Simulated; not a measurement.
# Bands of ZnO along high-symmetry lines

Zincite (ZnO) in the hexagonal space group P6₃mc, with a = 3.249 Å and c = 5.206 Å. The bands below were taken from a PBE calculation by the program (a plane-wave cutoff of 294 eV and 9 × 9 × 6 k-points). Dots are the computed points. Zero is the top of the valence band.

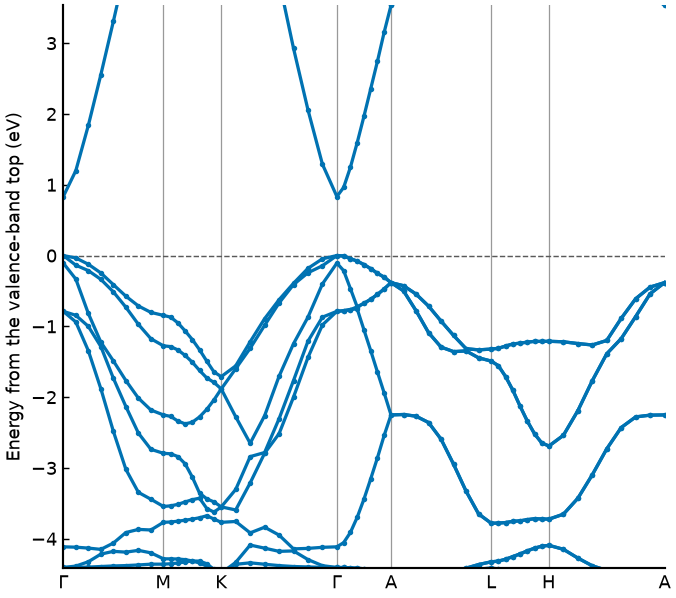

Both band edges lie at Γ on this path. The smallest gap on the path, 0.83 eV, is a vertical one to within 0.01 eV. PBE as a rule gives too small a gap, so the measured one is probably larger.

| point | highest filled (eV) | lowest empty (eV) | difference (eV) |
| --- | --- | --- | --- |
| Γ | 0.00 | 0.83 | 0.83 |
| M | −0.84 | 5.85 | 6.69 |
| K | −1.71 | 7.77 | 9.48 |
| A | −0.38 | 3.53 | 3.92 |
| L | −1.32 | 5.80 | 7.12 |
| H | −1.21 | 8.08 | 9.29 |

Some of these levels lie outside the frame of the plot.

What the underlying runs cost (PBE, ZnO, 4 atoms, k-mesh 9×9×6, cutoff 294 eV), all on 4 threads of Arm Neoverse V2, shared host:

| run | dense mesh | wall time |
| --- | --- | --- |
| SCF | – | 0.93 s |
| SCF, dense-mesh levels and bands, from a saved state | 18×18×10 | 4.3 s |
